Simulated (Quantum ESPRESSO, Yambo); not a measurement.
# YVO4 (I4_1/amd): the gap under hydrostatic strain, part 2 of 2

Aim: the gap of YVO4 (I4_1/amd) under hydrostatic strain, by PBEsol and G0W0.

Quantum ESPRESSO 7.5 and Yambo 5.3.0; PBEsol and many-body steps on it, plane waves. Known limits of the many-body steps: not at the basis limit; no spin polarisation; no spin-orbit coupling.

So far. Step 7 (G0W0, strain +1 %): The gap on the mesh goes from 2.83 eV to 5.14 eV, a correction of +2.31 eV.

### 8. G0W0, strain -2 %

Level of this step: G0W0 on PBEsol, plane waves, norm-conserving pseudopotentials (Yambo).

The cell differs from the one that the last finished run ended in (a 5.994 → 5.816 Å, b 5.994 → 5.816 Å, c 5.994 → 5.816 Å).

The input, gw4.in:

```
HF_and_locXC
gw0
dyson
ppa
em1d
rim_cut
RandQpts= 1000000
RandGvec= 1 RL
EXXRLvcs= 76 Ry
VXCRLvcs= 304 Ry
Chimod= "HARTREE"
% BndsRnXp
 1 | 157 |
%
NGsBlkXp= 281 RL
% LongDrXp
 1 | 1 | 1 |
%
% GbndRnge
 1 | 157 |
%
DysSolver= "n"
ExtendOut
PPAPntXp= 27.21138 eV
% QPkrange
 1 | 1 | 47 | 50 |
%
```

Started as:

```sh
> OMP_NUM_THREADS=2 mpirun -n 4 yambo -F gw4.in -J gw4 -C gw4 > gw4.log
```

Log:

```text
 Yambo, version 5.3.0

 [02] CORE Variables Setup
 =========================

  [... cell, symmetries and grids as in the set-up ...]

  [02.05] Energies & Occupations
  ==============================

  [X] === General ===
  [X] Electronic Temperature                        :  0.000000  0.000000 [eV K]
  [X] Bosonic    Temperature                        :  0.000000  0.000000 [eV K]
  [X] Finite Temperature mode                       : no
  [X] El. density                                   :  0.64013E+24 [cm-3]
[...]
Sx RL components                                 :  11341

   QP @ state[ 1 ] K range                          :  1  1
   QP @ state[ 1 ] b range                          :   47   50
   GF energies kind                                 : Perdew, Burke & Ernzerhof SOL(X)+Perdew, Burke & Ernzerhof SOL(C)
   GF WF`s kind                                     : Perdew, Burke & Ernzerhof SOL(X)+Perdew, Burke & Ernzerhof SOL(C)
   Xs energies kind                                 : Perdew, Burke & Ernzerhof SOL(X)+Perdew, Burke & Ernzerhof SOL(C)
   Xs WF`s kind                                     : Perdew, Burke & Ernzerhof SOL(X)+Perdew, Burke & Ernzerhof SOL(C)

 [11] Game Over & Game summary
```

Numbers from this step:

| Quantity | Value |
| --- | --- |
| G0W0 gap on the points computed | 5.506 eV |
| starting gap on the mesh | 3.133 eV |
| k of the valence top | 0, 0, 0 |
| k of the conduction bottom | 0, 0, 0 |
| least direct G0W0 gap on the computed points | 5.506 eV |

The gap on the mesh goes from 3.13 eV to 5.51 eV, a correction of +2.37 eV.

Again on this cell's own states.

### 9. G0W0, strain +2 %

The cell differs from the one that the last finished run ended in (a 5.816 → 6.054 Å, b 5.816 → 6.054 Å, c 5.816 → 6.054 Å).

The input, gw5.in:

```
HF_and_locXC
gw0
dyson
ppa
em1d
rim_cut
RandQpts= 1000000
RandGvec= 1 RL
EXXRLvcs= 76 Ry
VXCRLvcs= 304 Ry
Chimod= "HARTREE"
% BndsRnXp
 1 | 157 |
%
NGsBlkXp= 281 RL
% LongDrXp
 1 | 1 | 1 |
%
% GbndRnge
 1 | 157 |
%
DysSolver= "n"
ExtendOut
PPAPntXp= 27.21138 eV
% QPkrange
 1 | 1 | 47 | 50 |
%
```

Started as:

```sh
> OMP_NUM_THREADS=2 mpirun -n 4 yambo -F gw5.in -J gw5 -C gw5 > gw5.log
```

Log:

```text
 Yambo, version 5.3.0

 [02] CORE Variables Setup
 =========================

  [... cell, symmetries and grids as in the set-up ...]

  [02.05] Energies & Occupations
  ==============================

  [X] === General ===
  [X] Electronic Temperature                        :  0.000000  0.000000 [eV K]
  [X] Bosonic    Temperature                        :  0.000000  0.000000 [eV K]
  [X] Finite Temperature mode                       : no
  [X] El. density                                   :  0.56774E+24 [cm-3]
[...]
Sx RL components                                 :  12809

   QP @ state[ 1 ] K range                          :  1  1
   QP @ state[ 1 ] b range                          :   47   50
   GF energies kind                                 : Perdew, Burke & Ernzerhof SOL(X)+Perdew, Burke & Ernzerhof SOL(C)
   GF WF`s kind                                     : Perdew, Burke & Ernzerhof SOL(X)+Perdew, Burke & Ernzerhof SOL(C)
   Xs energies kind                                 : Perdew, Burke & Ernzerhof SOL(X)+Perdew, Burke & Ernzerhof SOL(C)
   Xs WF`s kind                                     : Perdew, Burke & Ernzerhof SOL(X)+Perdew, Burke & Ernzerhof SOL(C)

 [11] Game Over & Game summary
```

Numbers from this step:

| Item | Value |
| --- | --- |
| G0W0 gap on the points computed | 5.024 eV |
| starting gap on the mesh | 2.736 eV |
| k of the valence top | 0, 0, 0 |
| k of the conduction bottom | 0, 0, 0 |
| least direct G0W0 gap on the computed points | 5.024 eV |

The gap on the mesh goes from 2.74 eV to 5.02 eV, a correction of +2.29 eV.

Again on this cell's own states.

### 10. The series

One mesh (4×4×4), Godby-Needs plasmon pole, 157 bands in every cell; hydrostatic strain per length. Fractional positions are the same in all cells, though this structure has free coordinates, so these are clamped-ion slopes.

```
strain (%)  PBEsol gap (eV)  G0W0 gap (eV)  least direct G0W0 gap (eV)  G0W0 edges
        -2            3.133          5.506                       5.506      Γ to Γ
        -1            3.031          5.384                       5.384      Γ to Γ
        +0            2.931          5.264                       5.264      Γ to Γ
        +1            2.833          5.142                       5.142      Γ to Γ
        +2            2.736          5.024                       5.024      Γ to Γ
```

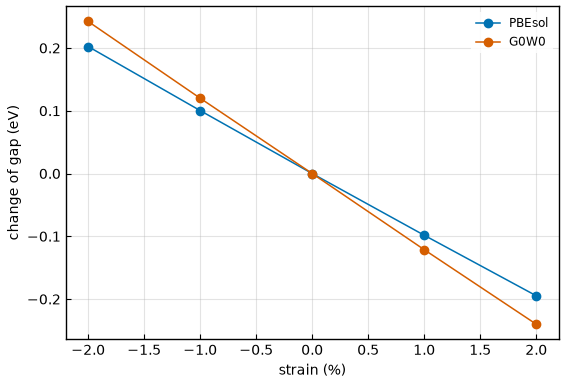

The change of gap against strain.

### 11. Outcome

```json
{
 "slope under compression": "−101 (PBEsol) and −121 (G0W0) meV per %",
 "slope under tension": "−97 (PBEsol) and −120 (G0W0) meV per %",
 "ions": "clamped: fractional positions held",
 "GW settings, unstrained cell": "4×4×4 mesh, 157 bands",
 "known limits": "not at the basis limit; no spin polarisation; no spin-orbit coupling"
}
```

On the side of compression the slopes of gap against strain are −101 (PBEsol) and −121 (G0W0) meV per %. On the side of tension the slopes of gap against strain are −97 (PBEsol) and −120 (G0W0) meV per %. One line through all points gives volume deformation potentials of -3.31 eV (PBEsol) and -4.02 eV (G0W0). Gaps are read on the mesh, so a valley between its points is missed. Bands and cutoff are finite, so the gap is not at the basis limit. The miss can reach some tenths of an eV and take either sign; the mesh is an error of its own. In the G0W0 run levels were corrected at 1 k point alone, so a gap called «on the mesh» is the least over those, and an edge elsewhere would be missed. The runs have no spin polarisation. For a closed low-spin shell that is the natural state; where a d or f shell is open it is a constraint, and the gap is then not the crystal's own. The many-body steps are scalar-relativistic: spin-orbit coupling is not in them.

[Paths, hosts, dates, memory and timing lines, banners, echoed tables and standing remarks are left out of the program output.]

[Logs are printed without paths, hosts, clocks, repeated set-up lines and the standing remarks that a program may print on its own settings, such as how far it seeks lower states.]

[Runs of the session that timed out or met a known fault of the program may be left out.]

[Hosts, paths, dates, database ids (printed as entryN), source tags and the programs' standing remarks are cut or masked in the printed files.]
